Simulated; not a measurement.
Geometry relaxation, with input and output: Si (charge −2) (part 1 of 2)

System: Si (defect cell, 15 atoms in the cell, total charge −2).
Method: DFT PBEsol, scalar-relativistic, plane waves, PAW, no spin polarisation.

The structure derives from a Materials Project entry. It belongs to a series of runs on one base structure; here: Si on a Si site beside a Si vacancy, charge -2, atoms relaxed. Figures and captions count atoms from 1; the log counts them from 0 in places.

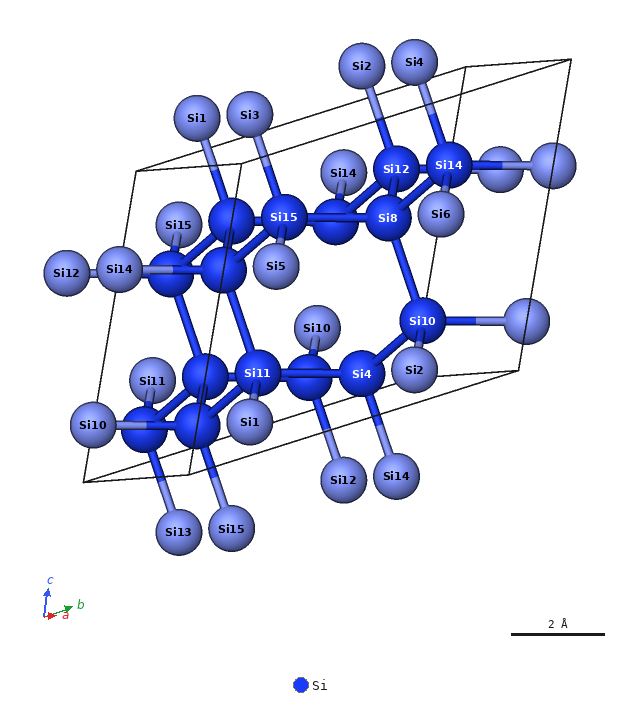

**Figure 1.** The input geometry (ball-and-stick view of the cell of the calculation, seen at an oblique angle; neighbours outside the cell are drawn fainter; atoms are numbered from 1 in the order of the input).

Input file
```yaml
crystal:
  lattice:
    - [0.0, 5.4338342048, -5.4338342048]
    - [5.4338342048, 5.4338342048, 0.0]
    - [5.4338342048, 0.0, -5.4338342048]
  atoms:
    - { symbol: Si, position: [0.125, 0.125, 0.125] }
    - { symbol: Si, position: [0.125, 0.625, 0.125] }
    - { symbol: Si, position: [0.625, 0.125, 0.125] }
    - { symbol: Si, position: [0.625, 0.625, 0.125] }
    - { symbol: Si, position: [0.125, 0.125, 0.625] }
    - { symbol: Si, position: [0.125, 0.625, 0.625] }
    - { symbol: Si, position: [0.625, 0.125, 0.625] }
    - { symbol: Si, position: [0.625, 0.625, 0.625] }
    - { symbol: Si, position: [0.25, 0.25, 0.25] }
    - { symbol: Si, position: [0.75, 0.75, 0.25] }
    - { symbol: Si, position: [0.75, 0.25, 0.25] }
    - { symbol: Si, position: [0.25, 0.75, 0.75] }
    - { symbol: Si, position: [0.25, 0.25, 0.75] }
    - { symbol: Si, position: [0.75, 0.75, 0.75] }
    - { symbol: Si, position: [0.75, 0.25, 0.75] }
total_charge: -2
basis:
  ecutwfc: 420
  xc_grid: 2
kpoints:
  mp_grid: { grid: [3, 3, 3], shift: [0.0, 0.0, 0.0] }
hamiltonian:
  xc: pbesol
scf:
  occupations: { method: gaussian, width: 0.02 }
output:
  forces: true
  stress: false
  eigenvalues: true
  write_density: true
  write_potential: true
  elf: true
  volumetric_format: npy
relax:
  adjacent_minimum: "off"
  f_tol: 0.02
  max_steps: 60
```

Run as:
```bash
dft run input.yaml --threads 4 --pin off --max-ram 10240MiB --backend cpu --events-out ev --progress --plain --runs-dir out
```

Log
```
Engine: dft, aarch64-unknown-linux-gnu
Pseudopotentials: kind: paw
Pseudopotential: Si, paw, valence charge 4, recommended cutoff 420 eV (normal), Si.paw
Functional definition: PBEsol
  exchange = pbesol_x
  correlation = pbesol_c
Crystal: 15 atoms, lattice volume = 320.885 Å³
Basis set: ecut = 420 eV, 6231 PW (Γ), exchange–correlation on 108×108×108 points (8 copies of the dense FFT grid, shifted against one another)
Bands: 46, of which v1, the nominal top of the filled ones, is band 31 counted from 1 (30 counted from 0)
Symmetry: 24 space group operations
Space group: F-43m (ITA 216), of the structure as read, at distance tolerance 6.8e-5 Å
k-points: 4 of 27 (time reversal used)
Non-local potential: Si, projectors of the file, l = 0: 2, l = 1: 2, l = 2: 2
PAW form: soft (Blöchl's): semilocal exchange-correlation on the pseudo side does not see the compensation charge
PAW frozen core: Si, regenerated for the run's functional, and the local potential with it (the file was generated under x = pbe(κ = 0.804, μ = 0.2195149727645171), c = pbe(β = 0.06672455060314922))
PAW one-centre angular grid: Si, 110 points (default); XC on 64 Gauss nodes
Initial density: superposition of atomic densities (neutral atoms scaled as one to the charged cell's electrons: chi_scale 0, normalization atom), corrected by the library's trained network
Initial wavefunctions: pseudopotential atomic-orbital guess
Functional: x = pbesol(κ = 0.804, μ = 0.12345679012345678), c = pbesol(β = 0.046)
SCF iter   1: F=—  HF=-9307.383947 eV  |F-HF|=—  |Δ(HF+E_count)|=         —  Δρ=1.23e-2  dr2=1.73e0  ethr=1.77e-3  ⟨swp⟩=7.2  Hψ=940  notcnv=0  defer=4
preconditioner: auto → Resta (q_TF=auto, 2.074 Å⁻¹)  ε∞=5.7  [insulator: Δε(μ)=0.085 eV  Ē_g=7.525 eV  σ=0.020 eV  W_gap=0.76  n_scr=58 (ndim 8)  ℏωp=16.3 eV  f_vac=0.000  D(μ)=16.83/eV (n_scr^D=168)  ε∞_Penn≈5.7]
SCF iter   2: F=—  HF=-9307.072190 eV  |F-HF|=—  |Δ(HF+E_count)|=   3.12e-1  Δρ=5.29e-3  dr2=2.27e-1  ethr=1.77e-3  ⟨swp⟩=2.0  Hψ=234  notcnv=0  defer=9
SCF iter   3: F=—  HF=-9307.010255 eV  |F-HF|=—  |Δ(HF+E_count)|=   6.19e-2  Δρ=1.69e-3  dr2=3.05e-2  ethr=3.67e-4  ⟨swp⟩=2.5  Hψ=261  notcnv=0  defer=28
SCF iter   4: F=—  HF=-9307.003225 eV  |F-HF|=—  |Δ(HF+E_count)|=   7.03e-3  Δρ=4.37e-4  dr2=1.28e-3  ethr=4.92e-5  ⟨swp⟩=2.2  Hψ=273  notcnv=0  defer=28
SCF iter   5: F=—  HF=-9307.003392 eV  |F-HF|=—  |Δ(HF+E_count)|=   1.67e-4  Δρ=1.52e-4  dr2=2.00e-4  ethr=2.06e-6  ⟨swp⟩=2.2  Hψ=279  notcnv=0  defer=28
SCF iter   6: F=-9307.003384 eV  HF=-9307.003386 eV  |F-HF|=2.21e-6  |Δ(HF+E_count)|=   5.72e-6  Δρ=2.35e-5  dr2=4.27e-6  ethr=1.61e-8  ⟨swp⟩=16.2  Hψ=1702  notcnv=0
SCF 1 converged in 6 iterations: F = -9307.003384 eV  dr2 = 4.27e-6
  greatest PAW one-centre occupation: 0.665 electrons in one spin orbital (limit 2), on the Si atom at site 3 (counted from 0), in its partial waves of l = 0
relax step   1: F+E_penalty+E_count = -9307.00338393 eV  Δ(F+E_penalty+E_count) = +0.000e0 eV  max|allowed force component| = 4.481e-1 eV/Å  Δτ_max = 0.0000 Å  (6 SCF iters, dr2 threshold 1.00e-5 eV, accepted)
Initial density: handed on by an earlier stage of this run
Initial wavefunctions: those handed on with the density
iter 1 solved again at ethr=5.48e-5 eV; its pass at ethr=3.10e-3 eV (dr2=3.40e-2 eV) is discarded
SCF iter   1: F=—  HF=-9307.399111 eV  |F-HF|=—  |Δ(HF+E_count)|=         —  Δρ=3.33e-3  dr2=3.41e-2  ethr=5.48e-5  ⟨swp⟩=1.8  Hψ=821  notcnv=0  defer=30
preconditioner: auto → Resta (q_TF=auto, 2.074 Å⁻¹)  ε∞=5.7  [insulator: Δε(μ)=0.071 eV  Ē_g=7.525 eV  σ=0.020 eV  W_gap=0.92  n_scr=58 (ndim 8)  ℏωp=16.3 eV  f_vac=0.000  D(μ)=9.66/eV (n_scr^D=64)  ε∞_Penn≈5.7]
SCF iter   2: F=—  HF=-9307.394400 eV  |F-HF|=—  |Δ(HF+E_count)|=   4.71e-3  Δρ=1.81e-3  dr2=8.81e-3  ethr=5.48e-5  ⟨swp⟩=1.0  Hψ=152  notcnv=0  defer=30
SCF iter   3: F=—  HF=-9307.393298 eV  |F-HF|=—  |Δ(HF+E_count)|=   1.10e-3  Δρ=2.02e-4  dr2=1.57e-4  ethr=1.42e-5  ⟨swp⟩=2.8  Hψ=279  notcnv=0  defer=30
SCF iter   4: F=—  HF=-9307.393318 eV  |F-HF|=—  |Δ(HF+E_count)|=   2.00e-5  Δρ=5.83e-5  dr2=4.81e-5  ethr=2.53e-7  ⟨swp⟩=2.0  Hψ=279  notcnv=0  defer=30
SCF iter   5: F=-9307.393312 eV  HF=-9307.393311 eV  |F-HF|=5.70e-7  |Δ(HF+E_count)|=   6.82e-6  Δρ=2.12e-5  dr2=2.20e-6  ethr=2.02e-8  ⟨swp⟩=15.5  Hψ=1670  notcnv=0
SCF 2 converged in 5 iterations: F = -9307.393312 eV  dr2 = 2.20e-6
  greatest PAW one-centre occupation: 0.667 electrons in one spin orbital (limit 2), on the Si atom at site 5 (counted from 0), in its partial waves of l = 0
relax step   2: F+E_penalty+E_count = -9307.39331159 eV  Δ(F+E_penalty+E_count) = -3.899e-1 eV  max|allowed force component| = 2.775e-1 eV/Å  Δτ_max = 0.1457 Å  (5 SCF iters, dr2 threshold 1.26e-5 eV, accepted)
SCF iter   1: F=—  HF=-9307.503869 eV  |F-HF|=—  |Δ(HF+E_count)|=         —  Δρ=5.83e-3  dr2=2.29e-1  ethr=1.05e-3  ⟨swp⟩=6.5  Hψ=693  notcnv=0  defer=5
preconditioner: auto → Resta (q_TF=auto, 2.074 Å⁻¹)  ε∞=5.8  [insulator: Δε(μ)=0.110 eV  Ē_g=7.429 eV  σ=0.020 eV  W_gap=0.84  n_scr=58 (ndim 8)  ℏωp=16.3 eV  f_vac=0.000  D(μ)=16.15/eV (n_scr^D=168)  ε∞_Penn≈5.8]
SCF iter   2: F=—  HF=-9307.456241 eV  |F-HF|=—  |Δ(HF+E_count)|=   4.76e-2  Δρ=3.30e-3  dr2=5.85e-2  ethr=3.70e-4  ⟨swp⟩=1.8  Hψ=222  notcnv=0  defer=18
SCF iter   3: F=—  HF=-9307.442849 eV  |F-HF|=—  |Δ(HF+E_count)|=   1.34e-2  Δρ=6.89e-4  dr2=3.27e-3  ethr=9.43e-5  ⟨swp⟩=2.5  Hψ=267  notcnv=0  defer=29
SCF iter   4: F=—  HF=-9307.442496 eV  |F-HF|=—  |Δ(HF+E_count)|=   3.53e-4  Δρ=2.66e-4  dr2=9.50e-4  ethr=5.28e-6  ⟨swp⟩=2.0  Hψ=280  notcnv=0  defer=29
SCF iter   5: F=—  HF=-9307.442338 eV  |F-HF|=—  |Δ(HF+E_count)|=   1.57e-4  Δρ=8.04e-5  dr2=7.44e-5  ethr=1.53e-6  ⟨swp⟩=2.8  Hψ=230  notcnv=0  defer=29
SCF iter   6: F=-9307.442327 eV  HF=-9307.442328 eV  |F-HF|=1.26e-6  |Δ(HF+E_count)|=   1.05e-5  Δρ=1.67e-5  dr2=2.62e-6  ethr=7.76e-9  ⟨swp⟩=15.8  Hψ=1664  notcnv=0
SCF 3 converged in 6 iterations: F = -9307.442327 eV  dr2 = 2.62e-6
  greatest PAW one-centre occupation: 0.672 electrons in one spin orbital (limit 2), on the Si atom at site 3 (counted from 0), in its partial waves of l = 0
relax step   3: F+E_penalty+E_count = -9307.44232654 eV  Δ(F+E_penalty+E_count) = -4.901e-2 eV  max|allowed force component| = 3.568e-1 eV/Å  Δτ_max = 0.1908 Å  (6 SCF iters, dr2 threshold 4.81e-6 eV, accepted)
SCF iter   1: F=—  HF=-9307.545135 eV  |F-HF|=—  |Δ(HF+E_count)|=         —  Δρ=2.80e-3  dr2=5.00e-2  ethr=6.86e-4  ⟨swp⟩=4.2  Hψ=474  notcnv=0  defer=38
preconditioner: auto → Resta (q_TF=auto, 2.074 Å⁻¹)  ε∞=5.7  [insulator: Δε(μ)=0.082 eV  Ē_g=7.490 eV  σ=0.020 eV  W_gap=0.83  n_scr=58 (ndim 8)  ℏωp=16.3 eV  f_vac=0.000  D(μ)=15.70/eV (n_scr^D=136)  ε∞_Penn≈5.7]
SCF iter   2: F=—  HF=-9307.534479 eV  |F-HF|=—  |Δ(HF+E_count)|=   1.07e-2  Δρ=1.63e-3  dr2=1.50e-2  ethr=8.06e-5  ⟨swp⟩=2.8  Hψ=255  notcnv=0  defer=32
SCF iter   3: F=—  HF=-9307.530718 eV  |F-HF|=—  |Δ(HF+E_count)|=   3.76e-3  Δρ=4.13e-4  dr2=1.81e-3  ethr=2.42e-5  ⟨swp⟩=3.0  Hψ=274  notcnv=0  defer=32
SCF iter   4: F=—  HF=-9307.530911 eV  |F-HF|=—  |Δ(HF+E_count)|=   1.93e-4  Δρ=3.78e-4  dr2=2.38e-3  ethr=2.92e-6  ⟨swp⟩=2.0  Hψ=257  notcnv=0  defer=32
SCF iter   5: F=—  HF=-9307.530590 eV  |F-HF|=—  |Δ(HF+E_count)|=   3.21e-4  Δρ=2.03e-4  dr2=6.82e-4  ethr=2.92e-6  ⟨swp⟩=1.2  Hψ=172  notcnv=0  defer=32
SCF iter   6: F=—  HF=-9307.530479 eV  |F-HF|=—  |Δ(HF+E_count)|=   1.11e-4  Δρ=5.85e-5  dr2=5.73e-5  ethr=1.10e-6  ⟨swp⟩=1.2  Hψ=154  notcnv=0  defer=32
SCF iter   7: F=-9307.530473 eV  HF=-9307.530473 eV  |F-HF|=1.55e-7  |Δ(HF+E_count)|=   5.47e-6  Δρ=6.29e-6  dr2=2.88e-7  ethr=7.88e-8  ⟨swp⟩=18.5  Hψ=1843  notcnv=0
SCF 4 converged in 7 iterations: F = -9307.530473 eV  dr2 = 2.88e-7
  greatest PAW one-centre occupation: 0.670 electrons in one spin orbital (limit 2), on the Si atom at site 5 (counted from 0), in its partial waves of l = 0
relax step   4: F+E_penalty+E_count = -9307.53047303 eV  Δ(F+E_penalty+E_count) = -8.815e-2 eV  max|allowed force component| = 6.374e-2 eV/Å  Δτ_max = 0.0657 Å  (7 SCF iters, dr2 threshold 4.88e-5 eV, accepted)
SCF iter   1: F=—  HF=-9307.533488 eV  |F-HF|=—  |Δ(HF+E_count)|=         —  Δρ=4.02e-4  dr2=5.80e-4  ethr=1.17e-5  ⟨swp⟩=3.0  Hψ=453  notcnv=0  defer=32
preconditioner: auto → Resta (q_TF=auto, 2.074 Å⁻¹)  ε∞=5.8  [insulator: Δε(μ)=0.113 eV  Ē_g=7.476 eV  σ=0.020 eV  W_gap=0.85  n_scr=58 (ndim 8)  ℏωp=16.3 eV  f_vac=0.000  D(μ)=16.72/eV (n_scr^D=168)  ε∞_Penn≈5.8]
SCF iter   2: F=—  HF=-9307.533390 eV  |F-HF|=—  |Δ(HF+E_count)|=   9.83e-5  Δρ=2.14e-4  dr2=1.41e-4  ethr=9.36e-7  ⟨swp⟩=1.0  Hψ=216  notcnv=0  defer=32
SCF iter   3: F=—  HF=-9307.533356 eV  |F-HF|=—  |Δ(HF+E_count)|=   3.34e-5  Δρ=4.63e-5  dr2=9.27e-6  ethr=2.27e-7  ⟨swp⟩=2.2  Hψ=269  notcnv=0  defer=32
SCF iter   4: F=—  HF=-9307.533318 eV  |F-HF|=—  |Δ(HF+E_count)|=   3.85e-5  Δρ=9.41e-6  dr2=3.64e-7  ethr=1.50e-8  ⟨swp⟩=2.8  Hψ=261  notcnv=0  defer=32
SCF iter   5: F=-9307.533318 eV  HF=-9307.533318 eV  |F-HF|=7.72e-9  |Δ(HF+E_count)|=   1.31e-7  Δρ=1.82e-6  dr2=2.59e-8  ethr=1.61e-10  ⟨swp⟩=14.0  Hψ=1309  notcnv=0
SCF 5 converged in 5 iterations: F = -9307.533318 eV  dr2 = 2.59e-8
  greatest PAW one-centre occupation: 0.670 electrons in one spin orbital (limit 2), on the Si atom at site 3 (counted from 0), in its partial waves of l = 0
relax step   5: F+E_penalty+E_count = -9307.53331775 eV  Δ(F+E_penalty+E_count) = -2.845e-3 eV  max|allowed force component| = 3.339e-3 eV/Å  Δτ_max = 0.0075 Å  (5 SCF iters, accepted)
```

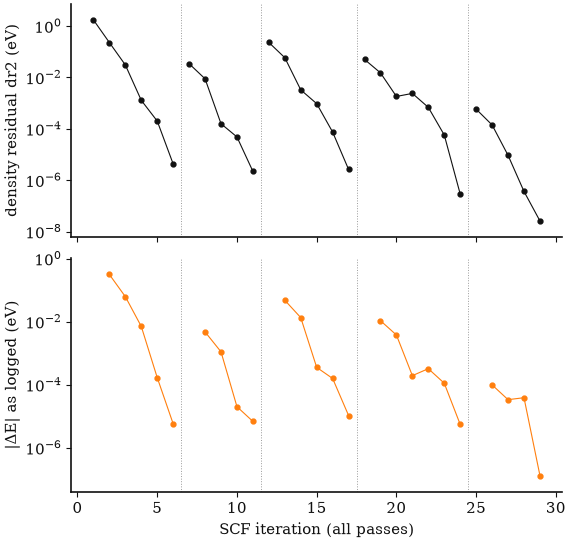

**Figure 2.** Convergence of the self-consistent field: density residual dr2 and size of the energy change against the SCF iteration. The dotted lines part the SCF passes of the relaxation: geometry steps, rejected trials and re-solves on a re-selected basis. The 5 passes take 5 to 7 iterations each, 29 in all.

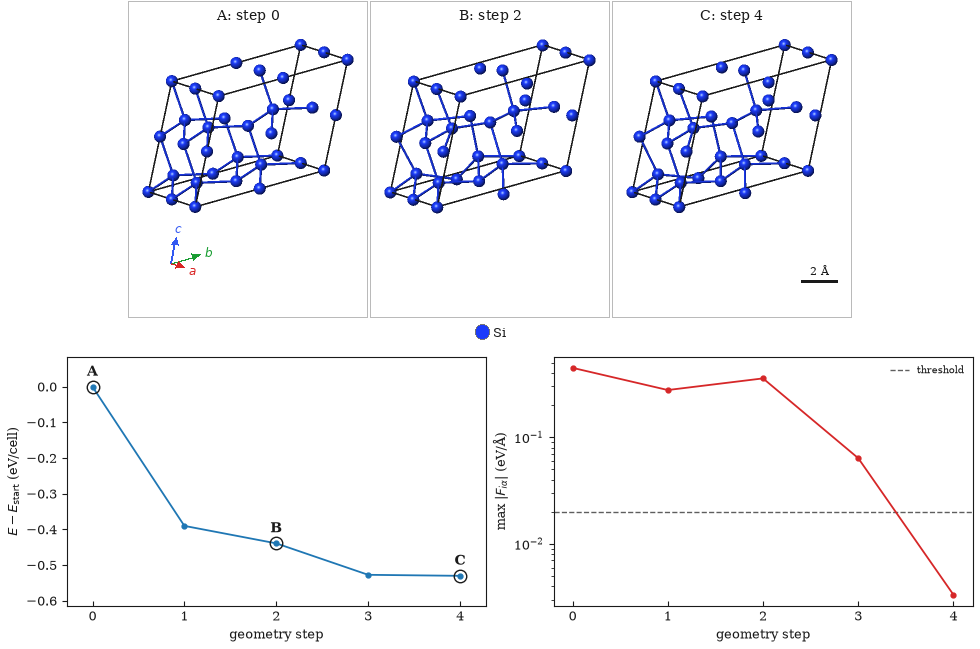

**Figure 3.** Frames of the relaxation (ball-and-stick view of the cell of the calculation (origin shifted), seen slightly off an axis) above the curves, on which the letters mark them (the first geometry is step 0 here and step 1 in the log).

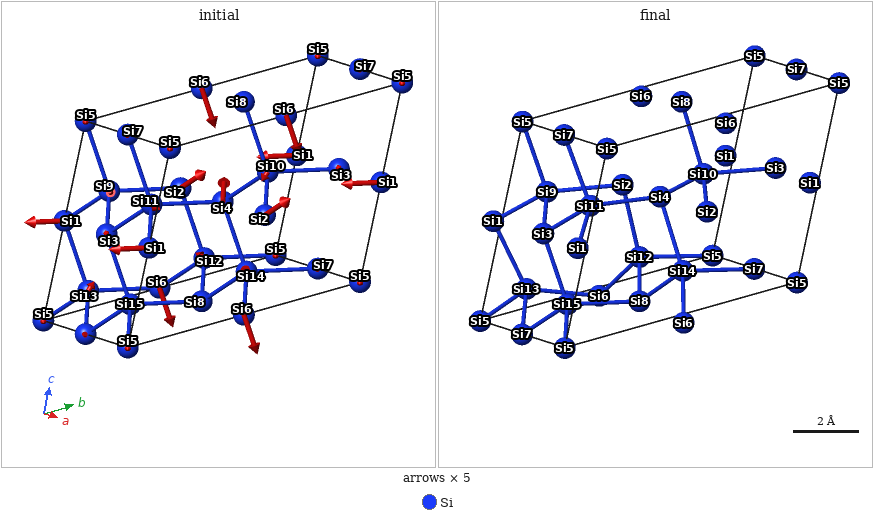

**Figure 4.** Before (left) and after (right) the relaxation, at one scale (ball-and-stick view of the cell of the calculation (origin shifted), seen slightly off an axis). The red arrows give the displacements, magnified 5 times. After 4 geometry steps the energy has fallen by 0.530 eV per cell of the calculation. The largest force component goes from 0.45 to 0.0033 eV/Å. The largest moves, 0.27 Å, are those of Si1, Si2, Si4 and Si6. The cell stays as it was. Distances before and after: Si1–Si11 2.353 → 2.421 Å, Si3–Si10 2.353 → 2.386 Å, Si3–Si15 2.353 → 2.380 Å. Among the angles that change: Si4–Si14–Si6 109.5° → 124.2°, Si10–Si4–Si11 109.5° → 101.2°, Si7–Si14–Si8 109.5° → 105.4°. (Atoms are counted from 1 in the order of the input.)

```
SCF converged after 5 iterations
Free energy (F): -9307.533318 eV
Harris-Foulkes:  -9307.533318 eV  (|F-HF|=7.72e-9)
Internal energy: -9307.529954 eV  (E = F + TS)
E sigma→0 (E₀):  -9307.531636 eV
Entropy (-TS):   -0.003364 eV (-0.224 meV/atom)
Fermi energy:    6.177506 eV
--- Per-component energies (eV) ---
  E_band       = 47.883659
  E_kinetic    = 608.799844
  E_local      = -428.216064  (includes V_loc(G=0)·N_el)
  E_nonlocal   = 393.960468
  E_hartree    = 112.242422
  E_xc         = -830.892688
  E_vxc        = -715.966614  (∫ρ·V_xc dr)
  E_paw        = -7482.292391  (= ΣΔE_a)
  E_vpaw       = -35.178600  (= ΣTr[D̂ρ^β])
  E_aug_tail   = 0.000096  (compensation charges beyond the density's cutoff)
  E_ewald      = -1681.605050
  E_core_change = 0.473410  (= ΣΔE_core)
  E_smearing   = -0.003364  (= −TS)
  E_closure    = 0.000000  (closes the sum)
  E_deformation_potential = -23.526318  (in the stress; not in F)
  Σ components = -9307.533318   (vs F -9307.533318, Δ=0.00e0)
```

Run time: the PBEsol relaxation behind this (15 atoms in its input) needed 7.9 s of wall time on 4 threads of Arm Neoverse V2, with a peak memory of 0.6 GiB. The host was shared, so the time is rough. The program was a development build.
